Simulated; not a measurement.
## Geometry relaxation of Ca$_{2}$SnN (part 1 of 2)

The run: geometry relaxation of Ca$_{2}$SnN (4 atoms in the cell). Method and program: DFT PBE, scalar-relativistic, plane waves, PAW, no spin polarisation.

The structure was made by a generator, so it may or may not be a known phase.

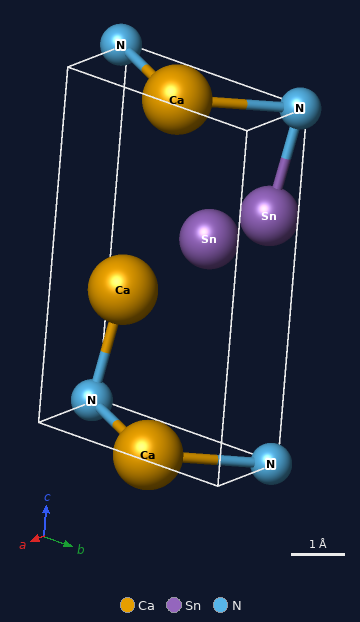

Fig. 1: The structure as given in the input (ball-and-stick view of the reduced cell, seen slightly off an axis). An atom can appear more than once, as a periodic image.

**Input file**
```yaml
crystal:
  lattice:
    - [6.630761634, -1.8985372443, 0.0]
    - [6.630761634, 1.8985372443, 0.0]
    - [-0.9386197536, 0.0, 3.4532907141]
  atoms:
    - { symbol: Ca, position: [0.514992519, 0.514992519, 0.3897786153] }
    - { symbol: Ca, position: [0.8195807603, 0.8195807603, 0.6915640267] }
    - { symbol: Sn, position: [0.1689779453, 0.1689779453, 0.0425158546] }
    - { symbol: "N", position: [0.9969152477, 0.9969152477, 0.8761415032] }
basis:
  ecutwfc: 420
kpoints:
  mp_grid: { grid: [6, 6, 6] }
hamiltonian:
  xc: pbe
scf:
  occupations: { method: gaussian, width: 0.1 }
  lower_state_search: "off"
output:
  forces: true
  stress: true
  eigenvalues: true
relax:
  adjacent_minimum: "off"
  f_tol: 0.04
  max_steps: 70
  cell: { stress_tol: 0.4 }
```

Hardware: 1 thread of AMD EPYC (Zen 3), 24 GiB of memory available, shared host.

Launch command:
```bash
dft run input.yaml --threads 1 --pin off --max-ram 2560MiB --backend cpu --events-out ev --progress --plain --runs-dir out
```

**Output**
```
Engine: dft, x86_64-unknown-linux-gnu
Pseudopotentials: kind: paw
Pseudopotential: Ca, paw, valence charge 10, recommended cutoff 420 eV (normal), Ca.paw
Pseudopotential: Sn, paw, valence charge 14, recommended cutoff 420 eV (normal), Sn.paw
Pseudopotential: N, paw, valence charge 5, recommended cutoff 420 eV (normal), N.paw
Functional definition: PBE
  parameter kappa = 0.804
  parameter beta = 0.06672455060314922
  exchange = pbe_x(kappa = kappa, mu = beta*pi^2/3)
  correlation = pbe_c(beta = beta)
Crystal: 4 atoms, lattice volume = 86.945 Å³
Basis set: ecut = 420 eV, 1709 PW (Γ), exchange–correlation on 96×96×48 points (8 copies of the dense FFT grid, shifted against one another)
Bands: 24, of which v1, the nominal top of the filled ones, is band 20 counted from 1 (19 counted from 0)
Symmetry: 2 space group operations
Space group: Cm (ITA 8), of the structure as read, at distance tolerance 4.4e-5 Å
k-points: 68 of 216 (time reversal used)
Non-local potential: Ca, projectors of the file, l = 0: 3, l = 1: 2, l = 2: 2
Non-local potential: Sn, projectors of the file, l = 0: 2, l = 1: 2, l = 2: 2, l = 3: 2
Non-local potential: N, projectors of the file, l = 0: 2, l = 1: 2, l = 2: 1
PAW form: soft (Blöchl's): semilocal exchange-correlation on the pseudo side does not see the compensation charge
PAW one-centre angular grid: Ca, 110 points (default); XC on 64 Gauss nodes
PAW one-centre angular grid: Sn, 590 points (default); XC on 64 Gauss nodes
PAW one-centre angular grid: N, 110 points (default); XC on 64 Gauss nodes
Initial density: superposition of atomic densities (neutral atoms: chi_scale 0, normalization atom), corrected by the library's trained network
Initial wavefunctions: pseudopotential atomic-orbital guess
Functional: x = pbe(κ = 0.804, μ = 0.2195149727645171), c = pbe(β = 0.06672455060314922)
SCF iter   1: F=—  HF=-10044.248921 eV  |F-HF|=—  |Δ(HF+E_count)|=         —  Δρ=2.69e-3  dr2=7.41e-3  ethr=1.77e-3  ⟨swp⟩=9.2  Hψ=9263  notcnv=0
preconditioner: auto → Kerker (q_TF=auto, 2.387 Å⁻¹)  [metal: Δε(μ)=0.016 eV  Ē_g=17.353 eV  σ=0.100 eV  W_gap=0.09  n_scr=20 (ndim 8)  ℏωp=23.6 eV  f_vac=0.000  D(μ)=2.43/eV (n_scr^D=16)]
SCF iter   2: F=—  HF=-10044.248193 eV  |F-HF|=—  |Δ(HF+E_count)|=   7.28e-4  Δρ=1.53e-3  dr2=3.21e-3  ethr=1.90e-5  ⟨swp⟩=2.0  Hψ=2579  notcnv=0
SCF iter   3: F=—  HF=-10044.247743 eV  |F-HF|=—  |Δ(HF+E_count)|=   4.50e-4  Δρ=7.14e-4  dr2=6.76e-4  ethr=8.23e-6  ⟨swp⟩=2.0  Hψ=2063  notcnv=0
SCF iter   4: F=—  HF=-10044.247674 eV  |F-HF|=—  |Δ(HF+E_count)|=   6.92e-5  Δρ=4.69e-4  dr2=3.49e-4  ethr=1.73e-6  ⟨swp⟩=2.0  Hψ=2064  notcnv=0
SCF iter   5: F=—  HF=-10044.247629 eV  |F-HF|=—  |Δ(HF+E_count)|=   4.46e-5  Δρ=1.26e-4  dr2=4.62e-5  ethr=8.94e-7  ⟨swp⟩=2.0  Hψ=1858  notcnv=0
SCF iter   6: F=—  HF=-10044.247586 eV  |F-HF|=—  |Δ(HF+E_count)|=   4.33e-5  Δρ=4.58e-5  dr2=5.58e-6  ethr=1.19e-7  ⟨swp⟩=1.9  Hψ=1747  notcnv=0
SCF iter   7: F=—  HF=-10044.247585 eV  |F-HF|=—  |Δ(HF+E_count)|=   5.93e-7  Δρ=1.21e-5  dr2=3.16e-7  ethr=1.43e-8  ⟨swp⟩=2.0  Hψ=1911  notcnv=0
SCF iter   8: F=-10044.247585 eV  HF=-10044.247585 eV  |F-HF|=2.69e-8  |Δ(HF+E_count)|=   3.36e-8  Δρ=4.40e-6  dr2=4.19e-8  ethr=2.56e-10  ⟨swp⟩=7.0  Hψ=7437  notcnv=0
SCF 1 converged in 8 iterations: F = -10044.247585 eV  dr2 = 4.19e-8
  greatest PAW one-centre occupation: 0.995 electrons in one spin orbital (limit 2), on the Ca atom at site 1 (counted from 0), in its partial waves of l = 0
relax step   1: F+E_penalty+E_count = -10044.24758497 eV  Δ(F+E_penalty+E_count) = +0.000e0 eV  max|allowed force component| = 1.788e-1 eV/Å  Δτ_max = 0.0000 Å  P = +0.065 GPa  Ω = 86.945 Å³  (8 SCF iters, dr2 threshold 1.00e-7 eV, accepted)
Crystal: 4 atoms, lattice volume = 90.277 Å³
Basis set: ecut = 420 eV, 1747 PW (Γ), exchange–correlation on 96×96×48 points (8 copies of the dense FFT grid, shifted against one another)
Initial density: handed on by an earlier stage of this run
Initial wavefunctions: those handed on with the density
iter 1 solved again at ethr=2.01e-3 eV; its pass at ethr=3.10e-3 eV (dr2=7.86e-1 eV) is discarded
SCF iter   1: F=—  HF=-10044.380989 eV  |F-HF|=—  |Δ(HF+E_count)|=         —  Δρ=1.46e-2  dr2=8.00e-1  ethr=2.01e-3  ⟨swp⟩=1.0  Hψ=11838  notcnv=0
preconditioner: auto → Resta (q_TF=auto, 2.372 Å⁻¹)  ε∞=2.8  [insulator: Δε(μ)=0.127 eV  Ē_g=17.256 eV  σ=0.100 eV  W_gap=0.54  n_scr=20 (ndim 8)  ℏωp=23.1 eV  f_vac=0.000  D(μ)=0.73/eV (n_scr^D=2)  ε∞_Penn≈2.8]
SCF iter   2: F=—  HF=-10044.216115 eV  |F-HF|=—  |Δ(HF+E_count)|=   1.65e-1  Δρ=7.38e-3  dr2=6.34e-2  ethr=2.01e-3  ⟨swp⟩=2.7  Hψ=2303  notcnv=0
SCF iter   3: F=—  HF=-10044.204568 eV  |F-HF|=—  |Δ(HF+E_count)|=   1.15e-2  Δρ=2.90e-3  dr2=8.74e-3  ethr=1.63e-4  ⟨swp⟩=2.0  Hψ=2304  notcnv=0
SCF iter   4: F=—  HF=-10044.203068 eV  |F-HF|=—  |Δ(HF+E_count)|=   1.50e-3  Δρ=8.83e-4  dr2=1.03e-3  ethr=2.24e-5  ⟨swp⟩=2.0  Hψ=1981  notcnv=0
SCF iter   5: F=—  HF=-10044.203008 eV  |F-HF|=—  |Δ(HF+E_count)|=   5.95e-5  Δρ=1.76e-4  dr2=4.69e-5  ethr=2.63e-6  ⟨swp⟩=2.6  Hψ=2555  notcnv=0
SCF iter   6: F=—  HF=-10044.203003 eV  |F-HF|=—  |Δ(HF+E_count)|=   5.01e-6  Δρ=5.33e-5  dr2=3.18e-6  ethr=1.20e-7  ⟨swp⟩=2.3  Hψ=2262  notcnv=0
SCF iter   7: F=-10044.203004 eV  HF=-10044.203004 eV  |F-HF|=6.73e-9  |Δ(HF+E_count)|=   8.35e-7  Δρ=1.31e-5  dr2=1.54e-7  ethr=1.03e-9  ⟨swp⟩=8.3  Hψ=8391  notcnv=0
SCF 2 converged in 7 iterations: F = -10044.203004 eV  dr2 = 1.54e-7
relax step   2: F+E_penalty+E_count = -10044.20300400 eV  Δ(F+E_penalty+E_count) = +4.458e-2 eV  max|allowed force component| = 7.098e-1 eV/Å  Δτ_max = 0.1662 Å  P = -0.905 GPa  Ω = 90.277 Å³  energy of the carried Pulay correction = -2.471e-3 eV  (7 SCF iters, dr2 threshold 4.00e-7 eV, rejected (line search))
Crystal: 4 atoms, lattice volume = 87.776 Å³
Basis set: ecut = 420 eV, 1707 PW (Γ), exchange–correlation on 96×96×48 points (8 copies of the dense FFT grid, shifted against one another)
iter 1 solved again at ethr=1.06e-3 eV; its pass at ethr=3.10e-3 eV (dr2=4.13e-1 eV) is discarded
SCF iter   1: F=—  HF=-10044.355239 eV  |F-HF|=—  |Δ(HF+E_count)|=         —  Δρ=1.10e-2  dr2=4.10e-1  ethr=1.06e-3  ⟨swp⟩=1.0  Hψ=11455  notcnv=0
preconditioner: auto → Kerker (q_TF=auto, 2.383 Å⁻¹)  [metal: Δε(μ)=0.023 eV  Ē_g=17.372 eV  σ=0.100 eV  W_gap=0.13  n_scr=20 (ndim 8)  ℏωp=23.4 eV  f_vac=0.000  D(μ)=2.56/eV (n_scr^D=20)]
SCF iter   2: F=—  HF=-10044.307383 eV  |F-HF|=—  |Δ(HF+E_count)|=   4.79e-2  Δρ=5.72e-3  dr2=1.51e-1  ethr=1.05e-3  ⟨swp⟩=2.0  Hψ=1882  notcnv=0
SCF iter   3: F=—  HF=-10044.284151 eV  |F-HF|=—  |Δ(HF+E_count)|=   2.32e-2  Δρ=4.32e-3  dr2=4.51e-2  ethr=3.88e-4  ⟨swp⟩=2.0  Hψ=2190  notcnv=0
SCF iter   4: F=—  HF=-10044.276313 eV  |F-HF|=—  |Δ(HF+E_count)|=   7.84e-3  Δρ=1.17e-3  dr2=1.49e-3  ethr=1.16e-4  ⟨swp⟩=2.0  Hψ=2013  notcnv=0
SCF iter   5: F=—  HF=-10044.276161 eV  |F-HF|=—  |Δ(HF+E_count)|=   1.52e-4  Δρ=3.41e-4  dr2=2.56e-4  ethr=3.83e-6  ⟨swp⟩=2.2  Hψ=2433  notcnv=0
SCF iter   6: F=—  HF=-10044.276146 eV  |F-HF|=—  |Δ(HF+E_count)|=   1.52e-5  Δρ=9.54e-5  dr2=2.25e-5  ethr=6.58e-7  ⟨swp⟩=2.0  Hψ=1781  notcnv=0
SCF iter   7: F=—  HF=-10044.276156 eV  |F-HF|=—  |Δ(HF+E_count)|=   1.02e-5  Δρ=3.36e-5  dr2=2.98e-6  ethr=5.78e-8  ⟨swp⟩=3.0  Hψ=2807  notcnv=0
SCF iter   8: F=—  HF=-10044.276152 eV  |F-HF|=—  |Δ(HF+E_count)|=   3.69e-6  Δρ=1.49e-5  dr2=5.39e-7  ethr=7.64e-9  ⟨swp⟩=2.0  Hψ=2430  notcnv=0
SCF iter   9: F=—  HF=-10044.276152 eV  |F-HF|=—  |Δ(HF+E_count)|=   9.94e-8  Δρ=4.69e-6  dr2=4.57e-8  ethr=1.38e-9  ⟨swp⟩=2.0  Hψ=2439  notcnv=0
SCF iter  10: F=-10044.276152 eV  HF=-10044.276152 eV  |F-HF|=1.16e-10  |Δ(HF+E_count)|=   3.52e-9  Δρ=1.33e-6  dr2=2.05e-9  ethr=6.56e-12  ⟨swp⟩=4.9  Hψ=7391  notcnv=0
SCF 3 converged in 10 iterations: F = -10044.276152 eV  dr2 = 2.05e-9
relax step   3: F+E_penalty+E_count = -10044.27615234 eV  Δ(F+E_penalty+E_count) = -2.857e-2 eV  max|allowed force component| = 1.535e-1 eV/Å  Δτ_max = 0.0638 Å  P = -0.242 GPa  Ω = 87.776 Å³  energy of the carried Pulay correction = -6.247e-4 eV  (10 SCF iters, accepted)
Crystal: 4 atoms, lattice volume = 87.104 Å³
Basis set: ecut = 420 eV, 1683 PW (Γ), exchange–correlation on 96×96×48 points (8 copies of the dense FFT grid, shifted against one another)
iter 1 solved again at ethr=2.57e-5 eV; its pass at ethr=3.10e-3 eV (dr2=1.00e-2 eV) is discarded
SCF iter   1: F=—  HF=-10044.286029 eV  |F-HF|=—  |Δ(HF+E_count)|=         —  Δρ=2.42e-3  dr2=1.01e-2  ethr=2.57e-5  ⟨swp⟩=1.3  Hψ=10641  notcnv=0
preconditioner: auto → Kerker (q_TF=auto, 2.386 Å⁻¹)  [metal: Δε(μ)=0.018 eV  Ē_g=17.328 eV  σ=0.100 eV  W_gap=0.10  n_scr=20 (ndim 8)  ℏωp=23.5 eV  f_vac=0.000  D(μ)=2.15/eV (n_scr^D=12)]
SCF iter   2: F=—  HF=-10044.284606 eV  |F-HF|=—  |Δ(HF+E_count)|=   1.42e-3  Δρ=1.44e-3  dr2=4.56e-3  ethr=2.57e-5  ⟨swp⟩=1.0  Hψ=1632  notcnv=0
SCF iter   3: F=—  HF=-10044.283498 eV  |F-HF|=—  |Δ(HF+E_count)|=   1.11e-3  Δρ=2.74e-4  dr2=1.13e-4  ethr=1.17e-5  ⟨swp⟩=2.0  Hψ=1976  notcnv=0
SCF iter   4: F=—  HF=-10044.283493 eV  |F-HF|=—  |Δ(HF+E_count)|=   4.37e-6  Δρ=1.39e-4  dr2=2.04e-5  ethr=2.89e-7  ⟨swp⟩=2.0  Hψ=2112  notcnv=0
SCF iter   5: F=—  HF=-10044.283492 eV  |F-HF|=—  |Δ(HF+E_count)|=   9.55e-7  Δρ=9.04e-5  dr2=1.30e-5  ethr=5.22e-8  ⟨swp⟩=2.0  Hψ=2079  notcnv=0
SCF iter   6: F=—  HF=-10044.283491 eV  |F-HF|=—  |Δ(HF+E_count)|=   1.52e-6  Δρ=2.09e-5  dr2=1.05e-6  ethr=3.35e-8  ⟨swp⟩=2.0  Hψ=1941  notcnv=0
SCF iter   7: F=-10044.283491 eV  HF=-10044.283491 eV  |F-HF|=8.90e-8  |Δ(HF+E_count)|=   1.34e-7  Δρ=7.17e-6  dr2=1.44e-7  ethr=1.03e-9  ⟨swp⟩=6.3  Hψ=7280  notcnv=0
SCF 4 converged in 7 iterations: F = -10044.283491 eV  dr2 = 1.44e-7
relax step   4: F+E_penalty+E_count = -10044.28349070 eV  Δ(F+E_penalty+E_count) = -7.338e-3 eV  max|allowed force component| = 8.937e-2 eV/Å  Δτ_max = 0.0186 Å  P = -0.104 GPa  Ω = 87.104 Å³  energy of the carried Pulay correction = -1.202e-4 eV  (7 SCF iters, dr2 threshold 4.00e-7 eV, accepted)
Crystal: 4 atoms, lattice volume = 87.030 Å³
Basis set: ecut = 420 eV, 1675 PW (Γ), exchange–correlation on 96×96×48 points (8 copies of the dense FFT grid, shifted against one another)
iter 1 solved again at ethr=3.97e-6 eV; its pass at ethr=3.10e-3 eV (dr2=1.55e-3 eV) is discarded
SCF iter   1: F=—  HF=-10044.284931 eV  |F-HF|=—  |Δ(HF+E_count)|=         —  Δρ=8.89e-4  dr2=1.63e-3  ethr=3.97e-6  ⟨swp⟩=2.0  Hψ=10667  notcnv=0
preconditioner: auto → Kerker (q_TF=auto, 2.387 Å⁻¹)  [metal: Δε(μ)=0.054 eV  Ē_g=17.343 eV  σ=0.100 eV  W_gap=0.30  n_scr=20 (ndim 8)  ℏωp=23.5 eV  f_vac=0.000  D(μ)=2.42/eV (n_scr^D=12)]
SCF iter   2: F=—  HF=-10044.284732 eV  |F-HF|=—  |Δ(HF+E_count)|=   1.99e-4  Δρ=4.67e-4  dr2=5.13e-4  ethr=3.97e-6  ⟨swp⟩=1.5  Hψ=1671  notcnv=0
SCF iter   3: F=—  HF=-10044.284651 eV  |F-HF|=—  |Δ(HF+E_count)|=   8.11e-5  Δρ=2.93e-4  dr2=1.77e-4  ethr=1.31e-6  ⟨swp⟩=2.0  Hψ=2009  notcnv=0
SCF iter   4: F=—  HF=-10044.284630 eV  |F-HF|=—  |Δ(HF+E_count)|=   2.08e-5  Δρ=9.09e-5  dr2=1.01e-5  ethr=4.54e-7  ⟨swp⟩=2.0  Hψ=1953  notcnv=0
SCF iter   5: F=—  HF=-10044.284629 eV  |F-HF|=—  |Δ(HF+E_count)|=   1.44e-6  Δρ=2.08e-5  dr2=1.38e-6  ethr=2.60e-8  ⟨swp⟩=2.0  Hψ=1998  notcnv=0
SCF iter   6: F=-10044.284629 eV  HF=-10044.284629 eV  |F-HF|=1.10e-7  |Δ(HF+E_count)|=   1.79e-7  Δρ=6.93e-6  dr2=1.52e-7  ethr=1.03e-9  ⟨swp⟩=6.8  Hψ=7647  notcnv=0
SCF 5 converged in 6 iterations: F = -10044.284629 eV  dr2 = 1.52e-7
relax step   5: F+E_penalty+E_count = -10044.28462868 eV  Δ(F+E_penalty+E_count) = -1.138e-3 eV  max|allowed force component| = 1.151e-2 eV/Å  Δτ_max = 0.0076 Å  P = -0.017 GPa  Ω = 87.030 Å³  energy of the carried Pulay correction = -6.393e-5 eV  (6 SCF iters, dr2 threshold 4.00e-7 eV, accepted)
Basis set: ecut = 420 eV, 1675 PW (Γ), exchange–correlation on 96×96×50 points (8 copies of the dense FFT grid, shifted against one another)
Initial wavefunctions: pseudopotential atomic-orbital guess (no wavefunctions were taken with the density)
iter 1 solved again at ethr=6.80e-7 eV; its pass at ethr=3.10e-3 eV (dr2=2.65e-4 eV) is discarded
SCF iter   1: F=—  HF=-10044.285751 eV  |F-HF|=—  |Δ(HF+E_count)|=         —  Δρ=1.34e-4  dr2=2.09e-6  ethr=6.80e-7  ⟨swp⟩=3.0  Hψ=13251  notcnv=0
preconditioner: auto → Kerker (q_TF=auto, 2.387 Å⁻¹)  [metal: Δε(μ)=0.040 eV  Ē_g=17.345 eV  σ=0.100 eV  W_gap=0.22  n_scr=20 (ndim 8)  ℏωp=23.5 eV  f_vac=0.000  D(μ)=2.52/eV (n_scr^D=20)]
SCF iter   2: F=—  HF=-10044.285776 eV  |F-HF|=—  |Δ(HF+E_count)|=   2.52e-5  Δρ=7.08e-5  dr2=5.59e-7  ethr=5.37e-9  ⟨swp⟩=2.0  Hψ=2829  notcnv=0
SCF iter   3: F=—  HF=-10044.285779 eV  |F-HF|=—  |Δ(HF+E_count)|=   3.42e-6  Δρ=1.82e-5  dr2=2.79e-7  ethr=1.43e-9  ⟨swp⟩=2.0  Hψ=2072  notcnv=0
SCF iter   4: F=—  HF=-10044.285779 eV  |F-HF|=—  |Δ(HF+E_count)|=   9.71e-8  Δρ=3.10e-6  dr2=3.46e-8  ethr=7.16e-10  ⟨swp⟩=2.0  Hψ=2071  notcnv=0
SCF iter   5: F=—  HF=-10044.285779 eV  |F-HF|=—  |Δ(HF+E_count)|=   4.23e-9  Δρ=1.82e-6  dr2=9.64e-9  ethr=8.86e-11  ⟨swp⟩=2.3  Hψ=2016  notcnv=0
SCF iter   6: F=-10044.285779 eV  HF=-10044.285779 eV  |F-HF|=2.73e-11  |Δ(HF+E_count)|=   2.09e-9  Δρ=8.59e-7  dr2=3.76e-10  ethr=6.56e-12  ⟨swp⟩=3.3  Hψ=6188  notcnv=0
SCF 6 converged in 6 iterations: F = -10044.285779 eV  dr2 = 3.76e-10
relax step   6: F+E_penalty+E_count = -10044.28577944 eV  Δ(F+E_penalty+E_count) = -1.151e-3 eV  max|allowed force component| = 1.149e-2 eV/Å  Δτ_max = 0.0000 Å  P = -0.004 GPa  Ω = 87.030 Å³  stress off target by 6.79e-2 GPa  SCF on the basis re-selected at this cell (its energy is not comparable with the rows above)  (6 SCF iters)
```

Timing: the PBE cell relaxation behind this (4 atoms in its input) took 73 s (wall time) on one thread of AMD EPYC 7B13 (Zen 3). The machine was shared, and the program was a development build.
